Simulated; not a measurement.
**CHSi (doublet): correlated methods under varied settings at distance C2–H3 = 1.209 Å**

What do other methods and options give for CHSi (doublet) at this geometry, and how long do they take?

Computed with an electronic-structure code, Gaussian basis. Level: the settings change from run to run.

16 further runs of the same task are left out: 10 that didn't finish, 6 set aside as unsound or not needed.

## Step 1: What is computed

The geometry derives from a PBE0/def2-TZVP stationary point (not a proven minimum). One bond is set to the value named and the two fragments are kept rigid.

3 atoms, charge 0, spin multiplicity 2.

Atoms are counted from 1 here; the program's logs count them from 0.

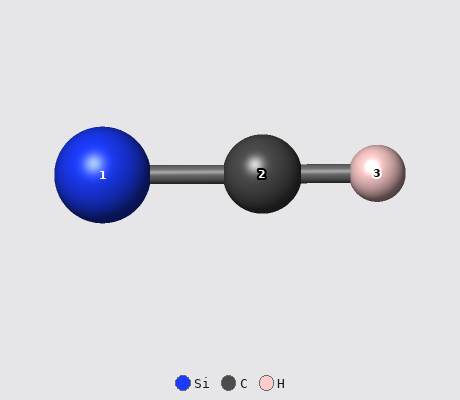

The structure; silicon blue, carbon dark grey, hydrogen pink; atoms are numbered from 1 in the order of the file.

## Step 2: HF/STO-3G

Contents of in.yaml:

```yaml
crystal:
  periodic: [false, false, false]
  atoms:
    - {symbol: Si, position_ang: [0.000000, 0.000000, 1.524634]}
    - {symbol: C, position_ang: [0.000000, 0.000000, -0.157817]}
    - {symbol: H, position_ang: [0.000000, 0.000000, -1.366817]}
basis:
  gaussian: {orbitals: STO-3G}
magnetization: {spin_polarized: false, initial_magnetization: 1}
hamiltonian: {xc: hf}
output: {orbitals: {seedname: orbitals}}
```

On the command line:

```
dft run in.yaml --threads 1 --pin off --events-out ev --progress --plain --max-ram 2393MiB
```

The log of the run:

```text
Functional definition: HF
  name "HF"
  cite "Fock, Z. Phys. 61, 126 (1930) doi:10.1007/BF01340294"
  parent pbe
  exchange = exact_x
  correlation = 0
169 factors; integrals over basis functions are off by at most 2.7e-5 eV
mean field evaluation 1: about -8799.0917 eV, gradient 9.5e0 eV
mean field evaluation 2: about -8799.1015 eV, gradient 9.5e0 eV
mean field evaluation 4: about -8799.5172 eV, gradient 2.5e0 eV
mean field evaluation 8: about -8799.5806 eV, gradient 3.2e-2 eV
mean field evaluation 16: about -8796.0895 eV, gradient 1.7e0 eV
mean field -8799.58024598 eV, -323.3786094701 hartree, gradient 1.6e-5 eV, S^2 0.750000; 0 other end points of the search recorded, 0 dependent functions left out
reference -8799.58024598 eV, -323.3786094701 hartree; 11, 10 occupied and 4, 5 virtual orbitals, 169 factors
Total energy: -8799.58024598 eV, -323.3786094701 hartree
```

It took 0.09 s on 1 thread of Arm Neoverse V1, shared host.

## Step 3: MRCISD+Q(relaxed)(3,4)/6-31G*

Edit in.yaml of step 2 so:

```diff
@@ -7,5 +7,5 @@
 basis:
-  gaussian: {orbitals: STO-3G}
+  gaussian: {orbitals: "6-31G*"}
 magnetization: {spin_polarized: false, initial_magnetization: 1}
-hamiltonian: {xc: hf}
-output: {orbitals: {seedname: orbitals}}
+hamiltonian: {pseudopotentials: {relativity: scalar}}
+correlation: {method: fic_mrcisd_q_relaxed, electrons: outside_noble_gas, active_space: {window: {electrons: 3, orbitals: 4}, states: [{multiplicity: 2, weights: [1, 1]}], root: 0}}
```

The command is unchanged.

The log of the run:

```text
Functional definition: HF
  name "HF"
  cite "Fock, Z. Phys. 61, 126 (1930) doi:10.1007/BF01340294"
  parent pbe
  exchange = exact_x
  correlation = 0
595 factors; integrals over basis functions are off by at most 2.1e-7 eV
mean field evaluation 1: about -8918.4948 eV, gradient 1.4e1 eV
mean field evaluation 2: about -8918.5121 eV, gradient 1.4e1 eV
mean field evaluation 4: about -8919.2088 eV, gradient 3.0e0 eV
mean field evaluation 8: about -8919.2503 eV, gradient 3.1e-1 eV
mean field evaluation 16: about -8919.2529 eV, gradient 9.6e-7 eV
mean field evaluation 32: about -8919.2529 eV, gradient 4.1e-3 eV
mean field evaluation 64: about -8916.7226 eV, gradient 1.1e-1 eV
mean field -8919.25285083 eV, -327.7764965811 hartree, gradient 9.6e-7 eV, S^2 0.750000; 6 other end points of the search recorded, 0 dependent functions left out
reference -8919.25285083 eV, -327.7764965811 hartree; 11, 10 occupied and 25, 26 virtual orbitals, 595 factors
state -8920.28011814 eV, -327.8142479586 hartree
state -8920.28011814 eV, -327.8142479586 hartree
contracted CI cycle   1: correlation 0.00000000 eV, 0.0000000000 hartree, residual 1.72e1 eV
contracted CI cycle   2: correlation -4.34352650 eV, -0.1596216547 hartree, residual 3.17e0 eV
contracted CI cycle   3: correlation -4.51997617 eV, -0.1661060604 hartree, residual 1.31e0 eV
contracted CI cycle   4: correlation -4.55139657 eV, -0.1672607390 hartree, residual 5.94e-1 eV
contracted CI cycle   5: correlation -4.55932279 eV, -0.1675520221 hartree, residual 2.27e-1 eV
contracted CI cycle   6: correlation -4.56028320 eV, -0.1675873164 hartree, residual 1.01e-1 eV
contracted CI cycle   7: correlation -4.56050086 eV, -0.1675953154 hartree, residual 4.54e-2 eV
contracted CI cycle   8: correlation -4.56054201 eV, -0.1675968276 hartree, residual 1.72e-2 eV
contracted CI cycle   9: correlation -4.56054830 eV, -0.1675970588 hartree, residual 6.70e-3 eV
contracted CI cycle  10: correlation -4.56054921 eV, -0.1675970921 hartree, residual 2.52e-3 eV
contracted CI cycle  11: correlation -4.56054933 eV, -0.1675970966 hartree, residual 9.66e-4 eV
contracted CI cycle   1: correlation 0.00000000 eV, 0.0000000000 hartree, residual 1.72e1 eV
contracted CI cycle   2: correlation -4.34352650 eV, -0.1596216547 hartree, residual 3.17e0 eV
contracted CI cycle   3: correlation -4.51997617 eV, -0.1661060604 hartree, residual 1.31e0 eV
contracted CI cycle   4: correlation -4.55139657 eV, -0.1672607390 hartree, residual 5.94e-1 eV
contracted CI cycle   5: correlation -4.55932279 eV, -0.1675520221 hartree, residual 2.27e-1 eV
contracted CI cycle   6: correlation -4.56028320 eV, -0.1675873164 hartree, residual 1.01e-1 eV
contracted CI cycle   7: correlation -4.56050086 eV, -0.1675953154 hartree, residual 4.54e-2 eV
contracted CI cycle   8: correlation -4.56054201 eV, -0.1675968276 hartree, residual 1.72e-2 eV
contracted CI cycle   9: correlation -4.56054830 eV, -0.1675970588 hartree, residual 6.70e-3 eV
contracted CI cycle  10: correlation -4.56054921 eV, -0.1675970921 hartree, residual 2.52e-3 eV
contracted CI cycle  11: correlation -4.56054933 eV, -0.1675970966 hartree, residual 9.66e-4 eV
state -8920.28011814 eV, -327.8142479586 hartree; corrected -8925.26873001 eV, -327.9975760636 hartree
state -8920.28011814 eV, -327.8142479586 hartree; corrected -8925.26873001 eV, -327.9975760636 hartree
Total energy: -8925.26873001 eV, -327.9975760636 hartree
Relativity: scalar
```

Run time: 1.2 s. Hardware: 1 thread of Arm Neoverse V1, shared host.

From the report: 12 determinants; active occupations (of the averaged states) 1.44, 1.44, 0.06, 0.06.

## Step 4: BCCD/cc-pVDZ

Contents of in.yaml:

```yaml
crystal:
  periodic: [false, false, false]
  atoms:
    - {symbol: Si, position_ang: [0.000000, 0.000000, 1.524634]}
    - {symbol: C, position_ang: [0.000000, 0.000000, -0.157817]}
    - {symbol: H, position_ang: [0.000000, 0.000000, -1.366817]}
basis:
  gaussian: {orbitals: cc-pVDZ}
magnetization: {spin_polarized: true, initial_magnetization: 1}
hamiltonian: {xc: {name: B3LYP}}
correlation: {method: bccd, electrons: outside_noble_gas, diis_vectors: 4}
scf: {omitted_lower_state_checks: [cluster_reference]}
```

Same command.

The log of the run:

```text
Functional definition: B3LYP
  name "B3LYP"
  cite "Stephens, Devlin, Chabalowski & Frisch, J. Phys. Chem. 98, 11623 (1994) doi:10.1021/j100096a001"
  cite "Becke, Phys. Rev. A 38, 3098 (1988) doi:10.1103/PhysRevA.38.3098"
  cite "Lee, Yang & Parr, Phys. Rev. B 37, 785 (1988) doi:10.1103/PhysRevB.37.785"
  cite "Vosko, Wilk & Nusair, Can. J. Phys. 58, 1200 (1980) doi:10.1139/p80-159"
  parameter a0 = 0.2
  parameter ax = 0.72
  parameter ac = 0.81
  exchange = (1 - a0 - ax)*slater_x + ax*b88_x + a0*exact_x
  correlation = (1 - ac)*vwn_rpa_c + ac*lyp_c
these checks for a lower state are left out or cut short: cluster_reference
362 factors; integrals over basis functions are off by at most 1.4e-3 eV
mean field evaluation 1: about -8922.3156 eV, gradient 2.8e1 eV
mean field evaluation 2: about -8922.3623 eV, gradient 2.8e1 eV
mean field evaluation 4: about -8926.6465 eV, gradient 6.8e0 eV
mean field evaluation 8: about -8927.0691 eV, gradient 2.3e-1 eV
mean field evaluation 16: about -8927.0701 eV, gradient 1.0e-4 eV
mean field evaluation 32: about -8921.0012 eV, gradient 1.4e1 eV
mean field -8927.07010764 eV, -328.0637754702 hartree, gradient 3.9e-6 eV, S^2 0.756834; 2 other end points of the search recorded, 0 dependent functions left out
6 core orbitals not correlated: weight in the atoms' cores, before any rotation towards them, 1.000 or more for the frozen orbitals, at most 0.000 for the correlated occupied ones
reference -8904.44258185 eV, -327.2322292351 hartree; 5, 4 occupied and 26, 27 virtual orbitals, 362 factors
second order -5.42972715 eV of doubles, -0.18520855 eV of singles
cycle   1  -5.85043448 eV  change   -2.4e-1 eV  update   7.8e-2
cycle   2  -6.06230060 eV  change   -2.1e-1 eV  update   2.7e-2
cycle   3  -6.12687445 eV  change   -6.5e-2 eV  update   1.4e-2
cycle   4  -6.13398988 eV  change   -7.1e-3 eV  update   5.8e-3
cycle   5  -6.13590252 eV  change   -1.9e-3 eV  update   3.2e-3
cycle   6  -6.13550411 eV  change    4.0e-4 eV  update   1.6e-3
cycle   7  -6.13654977 eV  change   -1.0e-3 eV  update   9.2e-4
cycle   8  -6.13657476 eV  change   -2.5e-5 eV  update   3.6e-4
cycle   9  -6.13680227 eV  change   -2.3e-4 eV  update   1.9e-4
cycle  10  -6.13688072 eV  change   -7.8e-5 eV  update   1.2e-4
cycle  11  -6.13687969 eV  change    1.0e-6 eV  update   8.4e-5
cycle  12  -6.13689135 eV  change   -1.2e-5 eV  update   5.2e-5
cycle  13  -6.13687663 eV  change    1.5e-5 eV  update   2.6e-5
cycle  14  -6.13687305 eV  change    3.6e-6 eV  update   1.4e-5
cycle  15  -6.13687065 eV  change    2.4e-6 eV  update   8.0e-6
Total energy: -8910.57945250 eV, -327.4577550718 hartree
Checks for a lower state left out: cluster_reference
```

Run time: 2.2 s. Hardware: 1 thread of Arm Neoverse V1, shared host.

From the report: ⟨S²⟩ of the determinant 0.757 (pure doublet: 0.75); correlation -6.1369 eV; largest double amplitude 0.12.

## Step 5: BCCD(T) on ROHF/cc-pVDZ

Contents of in.yaml:

```yaml
crystal:
  periodic: [false, false, false]
  atoms:
    - {symbol: Si, position_ang: [0.000000, 0.000000, 1.524634]}
    - {symbol: C, position_ang: [0.000000, 0.000000, -0.157817]}
    - {symbol: H, position_ang: [0.000000, 0.000000, -1.366817]}
basis:
  gaussian: {orbitals: cc-pVDZ}
magnetization: {spin_polarized: false, initial_magnetization: 1}
correlation: {method: bccd_t, electrons: all}
```

Launched as before.

The log of the run:

```text
Functional definition: HF
  name "HF"
  cite "Fock, Z. Phys. 61, 126 (1930) doi:10.1007/BF01340294"
  parent pbe
  exchange = exact_x
  correlation = 0
362 factors; integrals over basis functions are off by at most 1.4e-3 eV
mean field evaluation 1: about -8903.7392 eV, gradient 1.5e1 eV
mean field evaluation 2: about -8903.7421 eV, gradient 1.5e1 eV
mean field evaluation 4: about -8904.6157 eV, gradient 2.8e0 eV
mean field evaluation 8: about -8904.6591 eV, gradient 8.0e-3 eV
mean field evaluation 16: about -8904.6124 eV, gradient 2.8e0 eV
mean field evaluation 32: about -8904.6591 eV, gradient 1.4e-6 eV
mean field evaluation 64: about -8902.1465 eV, gradient 6.7e-2 eV
mean field evaluation 96: about -8895.0595 eV, gradient 2.1e-3 eV
mean field evaluation 128: about -8904.6587 eV, gradient 1.0e-1 eV
mean field -8904.65911226 eV, -327.2401865807 hartree, gradient 1.7e-6 eV, S^2 0.750000; 6 other end points of the search recorded, 0 dependent functions left out
mean field evaluation 160: about -8903.7224 eV, gradient 1.1e1 eV
mean field evaluation 192: about -8902.3012 eV, gradient 2.2e-2 eV
determinant -8904.65911226 eV, -327.2401865807 hartree, with singles and doubles -8910.86545357 eV, -327.4682654173 hartree
determinant -8902.14670539 eV, -327.1478573311 hartree, with singles and doubles -8909.20319219 eV, -327.4071784383 hartree
reference -8904.65911226 eV, -327.2401865807 hartree; 11, 10 occupied and 26, 27 virtual orbitals, 362 factors
second order -5.39200888 eV of doubles, -0.04595662 eV of singles
cycle   1  -6.18925022 eV  change    1.7e-2 eV  update   1.0e-2
cycle   2  -6.19342597 eV  change   -4.2e-3 eV  update   4.0e-3
cycle   3  -6.19345682 eV  change   -3.1e-5 eV  update   2.5e-3
cycle   4  -6.19209070 eV  change    1.4e-3 eV  update   1.6e-3
cycle   5  -6.19297870 eV  change   -8.9e-4 eV  update   8.6e-4
cycle   6  -6.19299798 eV  change   -1.9e-5 eV  update   3.2e-4
cycle   7  -6.19304716 eV  change   -4.9e-5 eV  update   1.4e-4
cycle   8  -6.19302122 eV  change    2.6e-5 eV  update   6.5e-5
cycle   9  -6.19300443 eV  change    1.7e-5 eV  update   2.9e-5
cycle  10  -6.19299726 eV  change    7.2e-6 eV  update   1.3e-5
perturbative correction -0.28422439 eV, -0.0104450535 hartree
Total energy: -8911.13633390 eV, -327.4782200858 hartree
```

Wall time 3.4 s (1 thread of Arm Neoverse V1, shared host).

From the report: correlation -6.4772 eV; largest double amplitude 0.12.

## Step 6: CCSD(T)/6-31++G**

Edit in.yaml of step 5 so:

```diff
@@ -7,4 +7,5 @@
 basis:
-  gaussian: {orbitals: cc-pVDZ}
+  gaussian: {orbitals: "6-31++G**"}
 magnetization: {spin_polarized: false, initial_magnetization: 1}
-correlation: {method: bccd_t, electrons: all}
+hamiltonian: {xc: {name: PBE}}
+correlation: {method: ccsd_t, electrons: outside_noble_gas}
```

The command is unchanged.

The log of the run:

```text
Functional definition: PBE
  name "PBE"
  cite "Perdew, Burke & Ernzerhof, Phys. Rev. Lett. 77, 3865 (1996) doi:10.1103/PhysRevLett.77.3865"
  parent pbe
  parameter kappa = 0.804
  parameter beta = 0.06672455060314922
  exchange = pbe_x(kappa = kappa, mu = beta*pi^2/3)
  correlation = pbe_c(beta = beta)
415 factors; integrals over basis functions are off by at most 1.5e-3 eV
mean field evaluation 1: about -8896.8019 eV, gradient 8.3e1 eV
mean field evaluation 2: about -8896.7996 eV, gradient 8.3e1 eV
mean field evaluation 4: about -8913.1018 eV, gradient 3.1e1 eV
mean field evaluation 8: about -8920.6038 eV, gradient 2.5e0 eV
mean field evaluation 16: about -8920.6706 eV, gradient 3.2e-5 eV
mean field evaluation 32: about -8917.6802 eV, gradient 1.8e1 eV
mean field evaluation 64: about -8920.6706 eV, gradient 2.2e-5 eV
mean field evaluation 96: about -8893.3655 eV, gradient 1.7e1 eV
mean field evaluation 128: about -8920.6706 eV, gradient 3.8e-6 eV
mean field -8920.67061134 eV, -327.8285983190 hartree, gradient 3.8e-6 eV, S^2 0.750000; 5 other end points of the search recorded, 0 dependent functions left out
mean field evaluation 160: about -8904.3826 eV, gradient 5.9e-1 eV
6 core orbitals not correlated: weight in the atoms' cores, before any rotation towards them, 1.000 or more for the frozen orbitals, at most 0.000 for the correlated occupied ones
reference -8903.78884987 eV, -327.2082050280 hartree; 5, 4 occupied and 37, 38 virtual orbitals, 415 factors
second order -5.46725822 eV of doubles, -0.27421153 eV of singles
cycle   1  -5.84843828 eV  change   -1.1e-1 eV  update   7.9e-2
cycle   2  -6.07683241 eV  change   -2.3e-1 eV  update   2.8e-2
cycle   3  -6.14156160 eV  change   -6.5e-2 eV  update   1.4e-2
cycle   4  -6.14639512 eV  change   -4.8e-3 eV  update   5.9e-3
cycle   5  -6.14883435 eV  change   -2.4e-3 eV  update   3.3e-3
cycle   6  -6.14911102 eV  change   -2.8e-4 eV  update   1.5e-3
cycle   7  -6.14947111 eV  change   -3.6e-4 eV  update   4.7e-4
cycle   8  -6.14951548 eV  change   -4.4e-5 eV  update   1.6e-4
cycle   9  -6.14949262 eV  change    2.3e-5 eV  update   8.2e-5
cycle  10  -6.14951220 eV  change   -2.0e-5 eV  update   4.6e-5
cycle  11  -6.14952357 eV  change   -1.1e-5 eV  update   2.5e-5
cycle  12  -6.14952086 eV  change    2.7e-6 eV  update   1.1e-5
perturbative correction -0.29807831 eV, -0.0109541758 hartree
Total energy: -8910.23644904 eV, -327.4451499270 hartree
```

Wall time 7 s (1 thread of Arm Neoverse V1, shared host).

From the report: correlation -6.4476 eV; T1 0.020; largest double amplitude 0.07. The orbitals are Kohn-Sham ones, so correlation energy and T1 don't compare with those on Hartree-Fock orbitals.

## Step 7: CCSDT(Q) on UHF/STO-3G

Contents of in.yaml:

```yaml
crystal:
  periodic: [false, false, false]
  atoms:
    - {symbol: Si, position_ang: [0.000000, 0.000000, 1.524634]}
    - {symbol: C, position_ang: [0.000000, 0.000000, -0.157817]}
    - {symbol: H, position_ang: [0.000000, 0.000000, -1.366817]}
basis:
  gaussian: {orbitals: STO-3G}
magnetization: {spin_polarized: true, initial_magnetization: 1}
correlation: {method: ccsdt_q, electrons: all, diis_vectors: 1}
```

The command is unchanged.

The log of the run:

```text
Functional definition: HF
  name "HF"
  cite "Fock, Z. Phys. 61, 126 (1930) doi:10.1007/BF01340294"
  parent pbe
  exchange = exact_x
  correlation = 0
242 factors; integrals over basis functions are off by at most 3.1e-8 eV
mean field evaluation 1: about -8799.1029 eV, gradient 7.1e0 eV
mean field evaluation 2: about -8799.1111 eV, gradient 7.1e0 eV
mean field evaluation 4: about -8799.5917 eV, gradient 1.6e0 eV
mean field evaluation 8: about -8799.5493 eV, gradient 6.6e-1 eV
mean field evaluation 16: about -8800.3212 eV, gradient 8.9e-7 eV
mean field evaluation 32: about -8798.6923 eV, gradient 1.3e-1 eV
mean field evaluation 64: about -8799.6208 eV, gradient 2.9e-2 eV
mean field evaluation 96: about -8797.6780 eV, gradient 3.6e0 eV
mean field evaluation 128: about -8800.3212 eV, gradient 1.1e-3 eV
mean field evaluation 160: about -8799.6202 eV, gradient 1.4e-2 eV
mean field evaluation 192: about -8797.2313 eV, gradient 3.2e-2 eV
mean field evaluation 224: about -8787.9406 eV, gradient 1.4e1 eV
mean field evaluation 256: about -8799.5801 eV, gradient 1.5e-2 eV
mean field evaluation 288: about -8793.4294 eV, gradient 4.0e0 eV
mean field evaluation 320: about -8788.9846 eV, gradient 8.4e0 eV
mean field -8800.32118904 eV, -323.4058386252 hartree, gradient 1.0e-6 eV, S^2 1.344332; 13 other end points of the search recorded, 0 dependent functions left out
determinant -8800.32118904 eV, -323.4058386252 hartree, with singles and doubles -8803.31884883 eV, -323.5160005908 hartree
determinant -8799.62017702 eV, -323.3800769085 hartree, with singles and doubles -8803.29921207 eV, -323.5152789530 hartree
determinant -8798.69188307 eV, -323.3459627352 hartree, with singles and doubles -8801.63931256 eV, -323.4542787713 hartree
determinant -8797.23029622 eV, -323.2922504093 hartree, with singles and doubles -8801.51205279 eV, -323.4496020611 hartree
determinant -8797.08240433 eV, -323.2868154824 hartree, with singles and doubles -8798.91877565 eV, -323.3543008839 hartree
determinant -8800.32118904 eV, -323.4058386252 hartree, with singles and doubles -8803.34996933 eV, -323.5171442480 hartree
determinant -8799.62017702 eV, -323.3800769085 hartree, with singles and doubles -8803.28829124 eV, -323.5148776199 hartree
determinant -8799.58012726 eV, -323.3786051073 hartree, with singles and doubles -8803.28643503 eV, -323.5148094056 hartree
determinant -8799.58012726 eV, -323.3786051073 hartree, with singles and doubles -8803.28261359 eV, -323.5146689701 hartree
reference -8800.32118904 eV, -323.4058386252 hartree; 11, 10 occupied and 4, 5 virtual orbitals, 242 factors
second order -1.62882960 eV of doubles, -0.00000000 eV of singles
cycle   1  -2.01899616 eV  change   -3.9e-1 eV  update   9.5e-2
cycle   2  -2.52219991 eV  change   -5.0e-1 eV  update   6.6e-2
cycle   3  -2.72665032 eV  change   -2.0e-1 eV  update   4.8e-2
cycle   4  -2.95194444 eV  change   -2.3e-1 eV  update   3.3e-2
cycle   5  -3.04888132 eV  change   -9.7e-2 eV  update   2.0e-2
cycle   6  -3.08044824 eV  change   -3.2e-2 eV  update   1.1e-2
cycle   7  -3.08993532 eV  change   -9.5e-3 eV  update   7.8e-3
cycle   8  -3.10022500 eV  change   -1.0e-2 eV  update   5.5e-3
cycle   9  -3.10336417 eV  change   -3.1e-3 eV  update   4.0e-3
cycle  10  -3.10725987 eV  change   -3.9e-3 eV  update   2.8e-3
cycle  11  -3.10709963 eV  change    1.6e-4 eV  update   1.9e-3
cycle  12  -3.10755472 eV  change   -4.6e-4 eV  update   1.4e-3
cycle  13  -3.10735808 eV  change    2.0e-4 eV  update   1.0e-3
cycle  14  -3.10754277 eV  change   -1.8e-4 eV  update   8.5e-4
cycle  15  -3.10762964 eV  change   -8.7e-5 eV  update   6.8e-4
cycle  16  -3.10793240 eV  change   -3.0e-4 eV  update   5.3e-4
cycle  17  -3.10811149 eV  change   -1.8e-4 eV  update   4.1e-4
cycle  18  -3.10834952 eV  change   -2.4e-4 eV  update   3.3e-4
cycle  19  -3.10856507 eV  change   -2.2e-4 eV  update   2.7e-4
cycle  20  -3.10884312 eV  change   -2.8e-4 eV  update   2.2e-4
cycle  21  -3.10904542 eV  change   -2.0e-4 eV  update   1.7e-4
cycle  22  -3.10920257 eV  change   -1.6e-4 eV  update   1.4e-4
cycle  23  -3.10930582 eV  change   -1.0e-4 eV  update   1.1e-4
cycle  24  -3.10942040 eV  change   -1.1e-4 eV  update   9.0e-5
cycle  25  -3.10952847 eV  change   -1.1e-4 eV  update   7.4e-5
cycle  26  -3.10962487 eV  change   -9.6e-5 eV  update   5.8e-5
cycle  27  -3.10967888 eV  change   -5.4e-5 eV  update   4.5e-5
cycle  28  -3.10972220 eV  change   -4.3e-5 eV  update   3.6e-5
cycle  29  -3.10975823 eV  change   -3.6e-5 eV  update   3.0e-5
cycle  30  -3.10979931 eV  change   -4.1e-5 eV  update   2.4e-5
cycle  31  -3.10983040 eV  change   -3.1e-5 eV  update   1.9e-5
cycle  32  -3.10985225 eV  change   -2.2e-5 eV  update   1.5e-5
cycle  33  -3.10986536 eV  change   -1.3e-5 eV  update   1.2e-5
cycle  34  -3.10987841 eV  change   -1.3e-5 eV  update   9.7e-6
cycle  35  -3.10989075 eV  change   -1.2e-5 eV  update   8.0e-6
cycle  36  -3.10990224 eV  change   -1.1e-5 eV  update   6.4e-6
cycle  37  -3.10990888 eV  change   -6.6e-6 eV  update   5.0e-6
cycle  38  -3.10991392 eV  change   -5.0e-6 eV  update   3.9e-6
cycle  39  -3.10991793 eV  change   -4.0e-6 eV  update   3.2e-6
cycle  40  -3.10992224 eV  change   -4.3e-6 eV  update   2.7e-6
cycle  41  -3.10992574 eV  change   -3.5e-6 eV  update   2.1e-6
cycle  42  -3.10992836 eV  change   -2.6e-6 eV  update   1.6e-6
cycle  43  -3.10992988 eV  change   -1.5e-6 eV  update   1.3e-6
cycle  44  -3.10993120 eV  change   -1.3e-6 eV  update   1.1e-6
cycle  45  -3.10993251 eV  change   -1.3e-6 eV  update   8.7e-7
cycle  46  -3.10993378 eV  change   -1.3e-6 eV  update   7.0e-7
cycle  47  -3.10993439 eV  change   -6.2e-7 eV  update   5.5e-7
cycle  48  -3.10993504 eV  change   -6.4e-7 eV  update   4.3e-7
cycle  49  -3.10993542 eV  change   -3.8e-7 eV  update   3.6e-7
cycle  50  -3.10993593 eV  change   -5.1e-7 eV  update   3.0e-7
cycle  51  -3.10993623 eV  change   -3.0e-7 eV  update   2.5e-7
perturbative correction -0.01277677 eV, -0.0004695375 hartree
Total energy: -8803.44390204 eV, -323.5205962112 hartree
```

Run time: 8 s. Hardware: 1 thread of Arm Neoverse V1, shared host; peak memory 0.31 GiB.

From the report: ⟨S²⟩ of the determinant 1.344 (pure doublet: 0.75); correlation -3.1227 eV; T1 0.064; largest double amplitude 0.27. The determinant is far from a pure spin state, so its energy mixes those of several spin states (harmless only where they are near-degenerate, as at dissociation).

(Part 1 of 2 ends here.)
